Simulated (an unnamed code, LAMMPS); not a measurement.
# Gap against volume in glassy 80GeO2-20K2O (mol %) (105 atoms)

Density of this cell: 3.50 g/cm³. The cell holds 105 atoms: 28 Ge, 14 K and 63 O. Its edges and angles: a = 11.944 Å, b = 12.012 Å, c = 11.865 Å, α = 90.1°, β = 91.3°, γ = 88.2°. The starting structure: 105 atoms (28 Ge, 14 K, 63 O) placed at random at 3.46 g/cm³, melted at 4000 K for 10 ps at fixed volume with the Morse and Coulomb pair potential with partial charges (Pedone, Malavasi, Menziani, Cormack and Segre, J. Phys. Chem. B 110, 11780 (2006)). Quenched from 4000 K to 300 K at 10 K/ps and fixed volume, held 10 ps at zero pressure.

Calculated with the unnamed code: Kohn-Sham DFT, PBE, PAW (set soft_2), plane waves; cutoff 420 eV, Γ point, fixed occupations. The relaxed cell was scaled evenly and the atoms were relaxed at each volume. The gap is that between the highest filled and the lowest empty Kohn-Sham level on the run's k-points.

| volume (Å³/atom) | gap (eV) |
| --- | --- |
| 14.580 | 1.564 |
| 15.227 | 1.448 |
| 15.713 | 1.333 |
| 16.199 | 1.204 |
| 16.685 | ? |
| 17.171 | 0.9383 |

**Question.** Fit a straight line in ln V to the rows given and interpolate to the withheld row.

**Working.**

A volume deformation potential makes the spacing linear in u = ln(V/V0), with V0 = 16.199 Å³ the relaxed volume; v is the spacing.

| u = ln(V/V0) | v (eV) |
| --- | --- |
| -0.105360 | 1.5641 |
| -0.0618748 | 1.4485 |
| -0.0304589 | 1.3329 |
| 0 | 1.2043 |
| 0.0582693 | 0.9383 |

With n = 5: mean u = -0.0278849, mean v = 1.29762, Σ(u − ū)² = 0.015364, Σ(u − ū)(v − v̄) = -0.059424. Slope b = -0.059424 / 0.015364 = -3.8676; intercept a = v̄ − b ū = 1.1898.

At the withheld volume u = 0.02956, and v = a + b u.

Prediction at 16.685: 1.075 eV. The run gave 1.071 eV, so the fit is high by 0.0044 eV (0.42 % of the value).

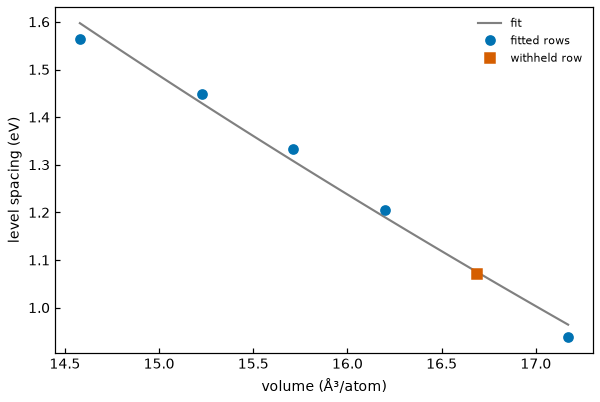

The fit, the rows that it rests on and the withheld row.

The slope, -3.87 eV, says that the spacing narrows on expansion. Among the rows given, the largest miss of the fit is at 14.580, by 0.033 eV (5.3 % of the range of the table).

Limits: The table spans 16 % in volume, wide for a linear law. Semilocal functionals tend to put gaps under measured ones. Only the Γ point is sampled. Atoms move by up to 1.3 Å in these relaxations, so the structure changes along the series. Defect or tail levels can set the spacing of a disordered cell.

Wall times in the study that this comes from, which may hold more runs than are used here (unnamed code, PBE, K2Ge4O9, 105 atoms, k-mesh 1×1×1, cutoff 420 eV), all on 4 threads of Intel Xeon 6975P-C (Granite Rapids), shared host:

| run | runs | wall time |
| --- | --- | --- |
| SCF and DOS | 1 | 21 s |
| relaxation of atoms | 5 | 1.8 to 3.7 min each |

[Hosts, paths, dates, database ids (printed as entryN), source tags and the programs' standing remarks are cut or masked in the printed files.]
